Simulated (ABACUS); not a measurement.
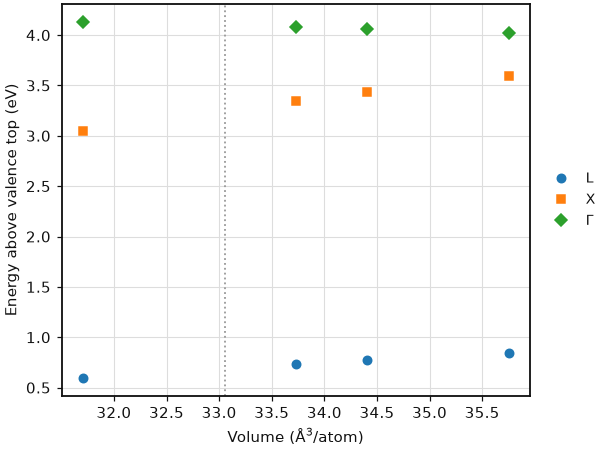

Lowest conduction level at each named k point, counted from the valence-band top at L. One run is left out (dotted line).

System: rocksalt PbTe, space group Fm-3m, 2 atoms in the primitive cell. The cell is scaled uniformly. ABACUS 3.10.1; PW91, SPMS ONCV 1.0 PBE, no spin polarisation, no spin-orbit coupling, 6×6×6 k mesh, 1129 eV cutoff.

```
       volume  L (eV)  X (eV)  Γ (eV)
31.71 Å³/atom    0.60    3.04    4.13
33.73 Å³/atom    0.74    3.34    4.08
34.40 Å³/atom    0.78    3.43    4.06
35.75 Å³/atom    0.85    3.60    4.02
```

Fill in the row for 33.05 Å³/atom.

Answer. Fits through the other points against the logarithm of the volume give 0.69 eV at L, 3.24 eV at X and 4.10 eV at Γ (straight lines). The run itself gives 0.70, 3.25 and 4.10 eV, within 0.01 eV of the estimates.

The potentials were made for another functional. Spin-orbit coupling is left out, which matters for Pb and Te.

Wall times with 2 atoms in the input: PW91 equation of state (4 runs), 8.5 to 13 s each; PW91 band structure, 18 s. They ran on 4 MPI ranks of Intel Xeon Platinum 8488C (Sapphire Rapids). This isn't a like-for-like benchmark. The hosts were shared with other jobs.
